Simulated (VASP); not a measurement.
## Lattice vibrations of Si2Mo

Wanted: whether Si2Mo is dynamically stable, and its vibrational spectrum. The start is a cell from a database of measured crystal structures.

Main program and level: VASP 6.6.1; LDA; plane waves and PAW (Mo_sv, Si).

The database entry behind the starting cell is an old determination (1927), so it need not match the best structure at ambient conditions.

## Step 1: The starting structure

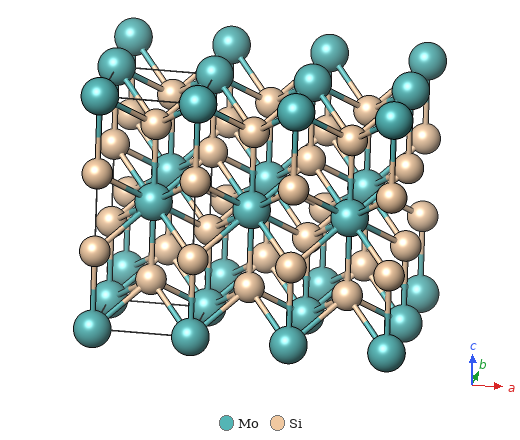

The cell as given, slightly off an axis (molybdenum teal, silicon light orange). 3×2×1 cells are drawn. This picture shows the conventional cell, with its axes. Some periodic images of atoms are drawn too.

Structure file:

```xyz
3
Lattice="-1.6000 1.6000 3.9305 1.6000 -1.6000 3.9305 1.6000 1.6000 -3.9305" Properties=species:S:1:pos:R:3 pbc="T T T"
Mo    0.0000    0.0000    0.0000
Si    0.0000    0.0000    5.2433
Si    0.0000    0.0000    2.6177
```

## Step 2: Relax the host

Cell and atoms are relaxed first, so that later runs start from this functional's own cell.

File INCAR:

```
SYSTEM = Si2Mo
PREC = Accurate
ENCUT = 350
EDIFF = 1E-06
NELM = 120
ISMEAR = 0
SIGMA = 0.05
LREAL = .FALSE.
ALGO = Normal
GGA = CA
NBANDS = 17
LASPH = .TRUE.
LORBIT = 11
LWAVE = .FALSE.
LCHARG = .FALSE.
KPAR = 4
IBRION = 2
NSW = 40
ISIF = 3
EDIFFG = -0.02
POTIM = 0.4
```

File POSCAR:

```
Si2Mo
1.0
   -1.6000000000      1.6000000000      3.9305000000
    1.6000000000     -1.6000000000      3.9305000000
    1.6000000000      1.6000000000     -3.9305000000
Mo Si
1 2
Direct
    0.0000000000      0.0000000000      0.0000000000
    0.6670000000      0.6670000000      0.0000000000
    0.3330000000      0.3330000000      0.0000000000
```

File KPOINTS:

```
Automatic mesh
0
Gamma
8 8 8
0 0 0
```

The projector-augmented-wave data sets are Mo_sv and Si (LDA family, release 64).

Command:

```bash
$ mpirun -np 4 vasp_std
```

What it wrote:

```text
[banner, memory and clock lines left out]
running    4 mpi-ranks, on    1 nodes
 distrk:  each k-point on    1 cores,    4 groups
 distr:  one band on    1 cores,    1 groups

 POSCAR found type information on POSCAR MoSi
 POSCAR found :  2 types and       3 ions
 LDA part: xc-table for (Slater(with rela. corr.)+CA(PZ))
 , standard interpolation
 POSCAR, INCAR and KPOINTS ok, starting setup
 FFT: planning ... GRIDC
 FFT: planning ... GRID_SOFT
 FFT: planning ... GRID
 WAVECAR not read
 entering main loop
       N       E                     dE             d eps       ncg     rms          rms(c)
DAV:   1     0.868173464773E+02    0.86817E+02   -0.90615E+03  2070   0.914E+02
DAV:   2    -0.246621280942E+02   -0.11148E+03   -0.10962E+03  2465   0.263E+02
DAV:   3    -0.267181114563E+02   -0.20560E+01   -0.20464E+01  2462   0.327E+01
DAV:   4    -0.267282244628E+02   -0.10113E-01   -0.10109E-01  2445   0.263E+00
DAV:   5    -0.267282926121E+02   -0.68149E-04   -0.68137E-04  2480   0.206E-01    0.219E+01
DAV:   6    -0.259692312850E+02    0.75906E+00   -0.62499E+00  2255   0.173E+01    0.445E+00
DAV:   7    -0.258315395700E+02    0.13769E+00   -0.91442E-01  2229   0.643E+00    0.454E+00
DAV:   8    -0.257924544734E+02    0.39085E-01   -0.10319E-01  2243   0.243E+00    0.347E-01
DAV:   9    -0.257917394741E+02    0.71500E-03   -0.18889E-03  2495   0.350E-01    0.204E-01
DAV:  10    -0.257916100342E+02    0.12944E-03   -0.45647E-04  2277   0.184E-01    0.617E-02
DAV:  11    -0.257916030972E+02    0.69370E-05   -0.69295E-05  2242   0.629E-02    0.172E-02
DAV:  12    -0.257916021629E+02    0.93425E-06   -0.62176E-06  2197   0.150E-02
   1 F= -.25791602E+02 E0= -.25791427E+02  d E =-.257916E+02
 curvature:   0.00 expect dE= 0.000E+00 dE for cont linesearch  0.000E+00
 trial: gam= 0.00000 g(F)=  0.128E-01 g(S)=  0.940E-01 ort = 0.000E+00 (trialstep = 0.100E+01)
 search vector abs. value=  0.107E+00
 bond charge predicted
       N       E                     dE             d eps       ncg     rms          rms(c)
DAV:   1    -0.266915730788E+02   -0.89997E+00   -0.20258E+01  2101   0.471E+01    0.148E+01
DAV:   2    -0.258793952195E+02    0.81218E+00   -0.56408E+00  2118   0.194E+01    0.335E+00
DAV:   3    -0.257976737391E+02    0.81721E-01   -0.33390E-01  2096   0.358E+00    0.107E+00
DAV:   4    -0.257855311238E+02    0.12143E-01   -0.52713E-02  2133   0.214E+00    0.115E+00
DAV:   5    -0.257864096736E+02   -0.87855E-03   -0.14360E-03  2423   0.298E-01    0.460E-01
DAV:   6    -0.257864590029E+02   -0.49329E-04   -0.11828E-03  2203   0.226E-01    0.244E-02
DAV:   7    -0.257864562266E+02    0.27763E-05   -0.28275E-05  2321   0.358E-02    0.163E-02
DAV:   8    -0.257864559959E+02    0.23075E-06   -0.11742E-06  1947   0.647E-03
   2 F= -.25786456E+02 E0= -.25786280E+02  d E =0.514617E-02
[...]
3 F= -.25817911E+02 E0= -.25817736E+02  d E =-.263091E-01
[...]
4 F= -.25817910E+02 E0= -.25817734E+02  d E =-.263079E-01
[...]
5 F= -.25820132E+02 E0= -.25819956E+02  d E =-.222151E-02
[...]
6 F= -.25820277E+02 E0= -.25820102E+02  d E =-.236719E-02
 curvature:  -0.62 expect dE=-0.400E-04 dE for cont linesearch -0.199E-07
 trial: gam=-0.01608 g(F)=  0.111E-05 g(S)=  0.629E-04 ort = 0.115E-04 (trialstep = 0.957E+00)
 search vector abs. value=  0.647E-04
 bond charge predicted
       N       E                     dE             d eps       ncg     rms          rms(c)
DAV:   1    -0.258207541165E+02   -0.47695E-03   -0.10494E-02  2100   0.106E+00    0.289E-01
DAV:   2    -0.258203490129E+02    0.40510E-03   -0.36270E-03  2141   0.471E-01    0.744E-02
DAV:   3    -0.258202839970E+02    0.65016E-04   -0.28395E-04  2104   0.103E-01    0.206E-02
DAV:   4    -0.258202773060E+02    0.66910E-05   -0.31747E-05  2144   0.486E-02    0.170E-02
DAV:   5    -0.258202779348E+02   -0.62882E-06   -0.10933E-06  1373   0.844E-03
   7 F= -.25820278E+02 E0= -.25820102E+02  d E =-.717886E-06
 trial-energy change:   -0.000001  1 .order   -0.000000   -0.000061    0.000061
 step:   0.4808(harm=  0.4808)  dis= 0.00014  next Energy=   -25.820293 (dE=-0.153E-04)
 reached required accuracy - stopping structural energy minimisation
```

The job ended after 17 s (4 MPI ranks of Intel Xeon 6975P-C (Granite Rapids), shared host; peak memory 0.58 GiB).

The logs omit lines about the potential files and the build; timing stands in the text.

Parts of OUTCAR (step 2):

```text
ion  position               nearest neighbor table
   1  0.000  0.000  0.000-   2 2.62   3 2.62   2 2.62   3 2.62   2 2.62   3 2.62   3 2.62   2 2.62
                             2 2.62   3 2.62
   2  0.667  0.667  0.000-   3 2.61   3 2.61   3 2.61   3 2.61   1 2.62   1 2.62   1 2.62   1 2.62
                             1 2.62   3 2.63
   3  0.333  0.333  0.000-   2 2.61   2 2.61   2 2.61   2 2.61   1 2.62   1 2.62   1 2.62   1 2.62
                             1 2.62   2 2.63

  LATTYP: Found a body centered tetragonal cell.
 ALAT       =     3.2000000000
 C/A-ratio  =     2.4565625000

 Subroutine GETGRP returns: Found 16 space group operations
 (whereof 16 operations were pure point group operations)

The static configuration has the point symmetry D_4h.

 Found     59 irreducible k-points:

   k-points           NKPTS =     59   k-points in BZ     NKDIM =     59   number of bands    NBANDS=     17

   dimension x,y,z NGX =    28 NGY =   28 NGZ =   28
   dimension x,y,z NGXF=    56 NGYF=   56 NGZF=   56

   ENCUT  =  350.0 eV  25.72 Ry    5.07 a.u.   6.92  6.92  6.92*2*pi/ulx,y,z

   NELECT =      22.0000    total number of electrons

 k-points in reciprocal lattice and weights: Automatic mesh
   0.00000000  0.00000000  0.00000000       0.002
   0.12500000  0.00000000  0.00000000       0.016
   0.25000000  0.00000000  0.00000000       0.016
   0.37500000  0.00000000 -0.00000000       0.016
   0.50000000  0.00000000  0.00000000       0.008
   0.12500000  0.12500000  0.00000000       0.016
   0.25000000  0.12500000  0.00000000       0.031
   0.37500000  0.12500000  0.00000000       0.031
   0.50000000  0.12500000  0.00000000       0.031
[...]
-0.37500000 -0.37500000  0.37500000       0.004
   0.50000000  0.50000000  0.50000000       0.002

 average (electrostatic) potential at core
       1 -68.7499       2 -78.6301       3 -78.6301

 E-fermi :  12.5443

 k-point     1 :       0.0000    0.0000    0.0000
  band No.  band energies     occupation
    ...
      6       6.0474      2.00000
      7       9.2139      2.00000
      8       9.3775      2.00000
      9       9.9024      2.00000
     10       9.9024      2.00000
     11      12.9646      0.00000
     12      15.7664      0.00000
     13      15.8598      0.00000
     14      16.1549      0.00000
     15      16.1549      0.00000
    ...

 k-point     2 :       0.1250    0.0000    0.0000
  band No.  band energies     occupation
    ...
      7       8.3242      2.00000
      8       9.3976      2.00000
      9      10.0908      2.00000
     10      10.3325      2.00000
     11      12.2139      2.00000
     12      14.9274      0.00000
     13      15.2237      0.00000
     14      16.4121      0.00000
     15      16.8391      0.00000
     16      17.3437      0.00000
    ...

 k-point     3 :       0.2500    0.0000    0.0000
  band No.  band energies     occupation
    ...
      7       7.4612      2.00000
      8       9.1034      2.00000
      9      10.4343      2.00000
     10      10.5058      2.00000
     11      11.2508      2.00000
     12      14.1269      0.00000
     13      14.8548      0.00000
     14      16.8449      0.00000
     15      17.0899      0.00000
     16      18.1471      0.00000
    ...

  Total       -0.0342269     -0.0342269     -0.0518175      0.0000000      0.0000000      0.0000000
  in kB       -1.3980335     -1.3980335     -2.1165409      0.0000000      0.0000000      0.0000000
  external PRESSURE =      -1.6375359 kB  Pullay stress =       0.0000000 kB

  energy-cutoff  :      350.00
  volume of cell :       39.22
      direct lattice vectors                 reciprocal lattice vectors
    -1.587812303  1.587812303  3.889575532     0.000000000  0.314898681  0.128548731
     1.587812303 -1.587812303  3.889575532     0.314898681  0.000000000  0.128548731
     1.587812303  1.587812303 -3.889575532     0.314898681  0.314898681  0.000000000

 POSITION                                       TOTAL-FORCE (eV/Angst)
 -----------------------------------------------------------------------------------
      0.00000      0.00000      0.00000         0.000000      0.000000      0.000000
      0.00000      0.00000      5.17095        -0.000000     -0.000000     -0.005842
      1.58781      1.58781     -1.28137        -0.000000     -0.000000      0.005842
 -----------------------------------------------------------------------------------
    total drift:                                0.000000     -0.000000     -0.000000

  FREE ENERGIE OF THE ION-ELECTRON SYSTEM (eV)
  ---------------------------------------------------
  free  energy   TOTEN  =       -25.8202779348 eV

  energy  without entropy=      -25.8199268380  energy(sigma->0) =      -25.82010239

 reached required accuracy - stopping structural energy minimisation

 total charge
# of ion       s       p       d       tot
------------------------------------------
    1        2.296   6.220   4.256  12.772
    2        0.750   0.904   0.000   1.654
    3        0.750   0.904   0.000   1.654
--------------------------------------------------
tot          3.796   8.028   4.256  16.079

[... 3 further parts left out ...]
```

CONTCAR:

```
Si2Mo
   1.00000000000000
    -1.5878123030518958    1.5878123030518958    3.8895755317249119
     1.5878123030518958   -1.5878123030518958    3.8895755317249119
     1.5878123030518958    1.5878123030518958   -3.8895755317249119
  Mo              Si
     1     2
Direct
     0.0000000000000000    0.0000000000000000    0.0000000000000000
     0.6647188229900718    0.6647188229900718    0.0000000000000000
     0.3352811770099283    0.3352811770099283    1.0000000000000000
```

The run keeps the 16 symmetry operations of its start, so it cannot find a distortion of lower symmetry.

Step by step:

| step | energy less that of the first step (eV) | largest force (eV/Å) | pressure (GPa) | volume (Å³) |
| --- | --- | --- | --- | --- |
| 1 | 0.0000 | 0.4078 | -6.12 | 40.25 |
| 2 | 0.0051 | 0.0385 | 8.41 | 37.91 |
| 3 | -0.0263 | 0.2137 | 0.39 | 39.10 |
| 4 | -0.0263 | 0.2093 | 0.52 | 39.08 |
| 5 | -0.0285 | 0.0484 | 0.22 | 39.15 |
| 6 | -0.0287 | 0.0038 | 0.15 | 39.17 |
| 7 | -0.0287 | 0.0058 | -0.16 | 39.22 |

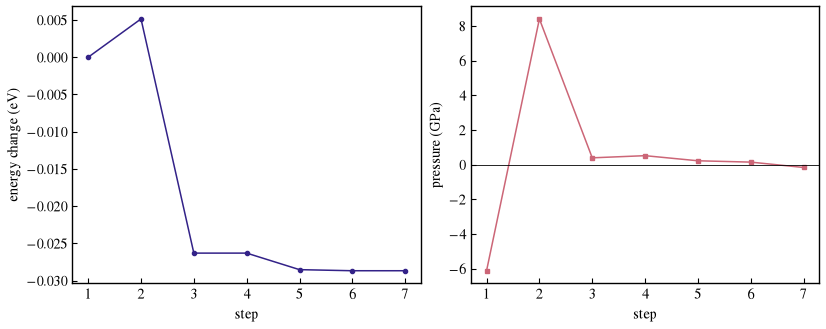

Energy and pressure along the relaxation.

| conventional cell, symmetrised | before | after | change |
| --- | --- | --- | --- |
| a (Å) | 3.200 | 3.176 | -0.8 % |
| b (Å) | 3.200 | 3.176 | -0.8 % |
| c (Å) | 7.861 | 7.779 | -1.0 % |
| volume (Å³/atom) | 13.42 | 13.07 | -2.5 % |

The atoms that moved most (Å, as changes of fractional coordinates times the final cell):

| atom | dx | dy | dz | length |
| --- | --- | --- | --- | --- |
| Si2 | 0.000 | 0.000 | -0.018 | 0.018 |
| Si3 | 0.000 | 0.000 | 0.018 | 0.018 |

The relaxed structure:

```
Mo Si
1.0
    -1.58781    1.58781    3.88958
     1.58781   -1.58781    3.88958
     1.58781    1.58781   -3.88958
Mo Si
1 2
Direct
  0.00000 0.00000 0.00000
  0.66472 0.66472 0.00000
  0.33528 0.33528 0.00000
```

This step gave:

* electronic steps: 48
* electrons: 22
* free energy (TOTEN): -25.82 eV
* energy at zero smearing: -25.82 eV
* Fermi energy: 12.54 eV
* pressure: -0.1638 GPa
* metallic: yes

The run ended after 7 ionic steps, 0.029 eV below its first step, once forces and stress met EDIFFG = -0.02.

## Step 3: Tight relaxation

Force constants are second derivatives, so residual forces and stress must first be far smaller than in an ordinary relaxation. Mesh or cutoff differ from the step before, as the input shows, which can move the cell too.

File INCAR:

```
SYSTEM = Si2Mo
PREC = Accurate
ENCUT = 350
EDIFF = 1E-08
NELM = 120
ISMEAR = 1
SIGMA = 0.2
LREAL = .FALSE.
ALGO = Fast
GGA = CA
NBANDS = 17
LASPH = .TRUE.
LORBIT = 11
LWAVE = .FALSE.
LCHARG = .FALSE.
KPAR = 4
IBRION = 1
NSW = 30
ISIF = 3
EDIFFG = -0.002
POTIM = 0.4
```

File POSCAR:

```
Si2Mo
1.0
   -1.5878123031      1.5878123031      3.8895755317
    1.5878123031     -1.5878123031      3.8895755317
    1.5878123031      1.5878123031     -3.8895755317
Mo Si
1 2
Direct
    0.0000000000      0.0000000000      0.0000000000
    0.6647188230      0.6647188230      0.0000000000
    0.3352811770      0.3352811770      0.0000000000
```

File KPOINTS:

```
Automatic mesh
0
Gamma
14 14 14
0 0 0
```

Command:

```bash
$ mpirun -np 4 vasp_std
```

What it wrote:

```text
[... set-up lines as in an earlier step ...]
 entering main loop
       N       E                     dE             d eps       ncg     rms          rms(c)
DAV:   1     0.886085673216E+02    0.88609E+02   -0.90876E+03  8504   0.915E+02
DAV:   2    -0.245835510981E+02   -0.11319E+03   -0.11134E+03  9898   0.266E+02
DAV:   3    -0.267129727001E+02   -0.21294E+01   -0.21158E+01 10228   0.337E+01
DAV:   4    -0.267233883369E+02   -0.10416E-01   -0.10409E-01 10331   0.264E+00
DAV:   5    -0.267234548393E+02   -0.66502E-04   -0.66497E-04 10106   0.203E-01    0.234E+01
RMM:   6    -0.259435351398E+02    0.77992E+00   -0.31604E+00  8296   0.122E+01    0.528E+00
RMM:   7    -0.258366379658E+02    0.10690E+00   -0.23331E-01  8303   0.356E+00    0.422E+00
RMM:   8    -0.258119725909E+02    0.24665E-01   -0.83058E-02  8313   0.184E+00    0.384E-01
RMM:   9    -0.258124828600E+02   -0.51027E-03   -0.15152E-02  8316   0.707E-01    0.237E-01
RMM:  10    -0.258122591234E+02    0.22374E-03   -0.21409E-03  8333   0.319E-01    0.152E-01
RMM:  11    -0.258122952081E+02   -0.36085E-04   -0.52858E-04  8331   0.186E-01    0.153E-01
RMM:  12    -0.258122704191E+02    0.24789E-04   -0.25967E-04  8312   0.120E-01    0.345E-02
RMM:  13    -0.258122715307E+02   -0.11116E-05   -0.39042E-05  8373   0.391E-02    0.687E-03
RMM:  14    -0.258122720434E+02   -0.51269E-06   -0.75930E-06  8352   0.167E-02    0.345E-03
RMM:  15    -0.258122720788E+02   -0.35449E-07   -0.12026E-06  8324   0.648E-03    0.105E-03
RMM:  16    -0.258122721187E+02   -0.39823E-07   -0.37858E-07  7537   0.301E-03    0.162E-03
RMM:  17    -0.258122721220E+02   -0.33033E-08   -0.71651E-08  6592   0.168E-03
   1 F= -.25812272E+02 E0= -.25812299E+02  d E =-.258123E+02
 BRION: g(F)=  0.185E-04 g(S)=  0.735E-04
 bond charge predicted
       N       E                     dE             d eps       ncg     rms          rms(c)
DAV:   1    -0.258129508943E+02   -0.67878E-03   -0.14714E-02  9846   0.126E+00    0.343E-01
RMM:   2    -0.258123729886E+02    0.57791E-03   -0.25540E-03  8296   0.400E-01    0.901E-02
RMM:   3    -0.258122956062E+02    0.77382E-04   -0.16463E-04  8304   0.929E-02    0.252E-02
RMM:   4    -0.258122868613E+02    0.87449E-05   -0.65624E-05  8313   0.690E-02    0.260E-02
RMM:   5    -0.258122885677E+02   -0.17064E-05   -0.92603E-06  8312   0.214E-02    0.109E-02
RMM:   6    -0.258122881409E+02    0.42677E-06   -0.27572E-06  8311   0.125E-02    0.282E-03
RMM:   7    -0.258122881576E+02   -0.16732E-07   -0.32972E-07  8368   0.474E-03    0.113E-03
RMM:   8    -0.258122881606E+02   -0.29268E-08   -0.55764E-08  6507   0.203E-03
   2 F= -.25812288E+02 E0= -.25812313E+02  d E =-.160386E-04
[...]
3 F= -.25812306E+02 E0= -.25812332E+02  d E =-.174168E-04
 BRION: g(F)=  0.781E-06 g(S)=  0.679E-06 retain N=  1 mean eig= 0.42
 eig:   0.422
 bond charge predicted
       N       E                     dE             d eps       ncg     rms          rms(c)
DAV:   1    -0.258123096303E+02   -0.40521E-05   -0.10496E-04  8955   0.991E-02    0.242E-02
RMM:   2    -0.258123066521E+02    0.29782E-05   -0.10864E-05  8296   0.270E-02    0.477E-03
RMM:   3    -0.258123062461E+02    0.40607E-06   -0.84199E-07  8296   0.695E-03    0.200E-03
RMM:   4    -0.258123061807E+02    0.65404E-07   -0.44911E-07  8312   0.570E-03    0.185E-03
RMM:   5    -0.258123061901E+02   -0.94310E-08   -0.50129E-08  6935   0.180E-03
   4 F= -.25812306E+02 E0= -.25812333E+02  d E =-.612753E-06
 BRION: g(F)=  0.293E-07 g(S)=  0.233E-06 retain N=  2 mean eig= 1.76
 eig:   0.437  3.076
 reached required accuracy - stopping structural energy minimisation
```

Wall time 48 s (4 MPI ranks); peak memory 0.8 GiB.

From OUTCAR (step 3):

```text
  LATTYP: Found a body centered tetragonal cell.
 ALAT       =     3.1756246062
 C/A-ratio  =     2.4496444095

The static configuration has the point symmetry D_4h.

 Found    244 irreducible k-points:

   k-points           NKPTS =    244   k-points in BZ     NKDIM =    244   number of bands    NBANDS=     17

   ENCUT  =  350.0 eV  25.72 Ry    5.07 a.u.   6.85  6.85  6.85*2*pi/ulx,y,z

   NELECT =      22.0000    total number of electrons

 E-fermi :  12.5906

 k-point     1 :       0.0000    0.0000    0.0000
  band No.  band energies     occupation
    ...
      6       6.0562      2.00000
      7       9.2228      2.00000
      8       9.3845      2.00000
      9       9.9120      2.00000
     10       9.9120      2.00000
     11      12.9758     -0.02014
     12      15.7738     -0.00000
     13      15.8783     -0.00000
     14      16.1765     -0.00000
     15      16.1765     -0.00000
    ...

 k-point     2 :       0.0714    0.0000    0.0000
  band No.  band energies     occupation
    ...
      6       6.0681      2.00000
      7       8.8259      2.00000
      8       9.3984      2.00000
      9       9.9749      2.00000
     10      10.1450      2.00000
     11      12.6782      0.33117
     12      15.4627     -0.00000
     13      15.7129     -0.00000
     14      16.0184     -0.00000
     15      16.4910     -0.00000
    ...

  Total       -0.0022852     -0.0022852     -0.0027708      0.0000000     -0.0000000      0.0000000
  in kB       -0.0934121     -0.0934121     -0.1132651      0.0000000     -0.0000000      0.0000000
  external PRESSURE =      -0.1000297 kB  Pullay stress =       0.0000000 kB

  energy-cutoff  :      350.00
  volume of cell :       39.19
      direct lattice vectors                 reciprocal lattice vectors
    -1.587215934  1.587215934  3.889499665     0.000000000  0.315016999  0.128551239
     1.587215934 -1.587215934  3.889499665     0.315016999  0.000000000  0.128551239
     1.587215934  1.587215934 -3.889499665     0.315016999  0.315016999  0.000000000

 POSITION                                       TOTAL-FORCE (eV/Angst)
 -----------------------------------------------------------------------------------
     -0.00000     -0.00000      0.00000        -0.000000     -0.000000     -0.000000
     -0.00000     -0.00000      5.17168        -0.000000     -0.000000      0.000616
      0.00000      0.00000      2.60732         0.000000      0.000000     -0.000616
 -----------------------------------------------------------------------------------
    total drift:                                0.000000      0.000000     -0.000000

  FREE ENERGIE OF THE ION-ELECTRON SYSTEM (eV)
  ---------------------------------------------------
  free  energy   TOTEN  =       -25.8123061901 eV

  energy  without entropy=      -25.8123871693  energy(sigma->0) =      -25.81233318

 total charge
# of ion       s       p       d       tot
------------------------------------------
    1        2.297   6.220   4.256  12.773
    2        0.750   0.904   0.000   1.654
    3        0.750   0.904   0.000   1.654
--------------------------------------------------
tot          3.796   8.029   4.256  16.082

[... 3 parts as in an earlier step ...]

[... 7 further parts left out ...]
```

CONTCAR:

```
Si2Mo
   1.00000000000000
    -1.5872159343898877    1.5872159343898877    3.8894996649396911
     1.5872159343898877   -1.5872159343898877    3.8894996649396911
     1.5872159343898877    1.5872159343898877   -3.8894996649396911
  Mo              Si
     1     2
Direct
     0.0000000000000000    0.0000000000000000   -0.0000000000000000
     0.6648260519729794    0.6648260519729794   -0.0000000000000000
     0.3351739480270206    0.3351739480270206    0.0000000000000000
```

Little changed from the start: no atom moved by 0.005 Å and no cell edge by 0.1 %.

This step gave:

```
electronic steps    : 38
free energy (TOTEN) : -25.81 eV
Fermi energy        : 12.59 eV
pressure            : -0.01000 GPa
```

The run ended after 4 ionic steps, 0.000 eV below its first step, once forces and stress met EDIFFG = -0.002.

(Part 1 of 3 ends here.)

[Lines on the potential files, build, host, timing and source positions are cut from VASP's logs without a mark.]

[Logs are printed without paths, hosts, clocks, repeated set-up lines and the standing remarks that a program may print on its own settings, such as how far it seeks lower states.]

[Hosts, paths, dates, database ids (printed as entryN), source tags and the programs' standing remarks are cut or masked in the printed files.]

[Runs that stopped without an error message from VASP are left out.]
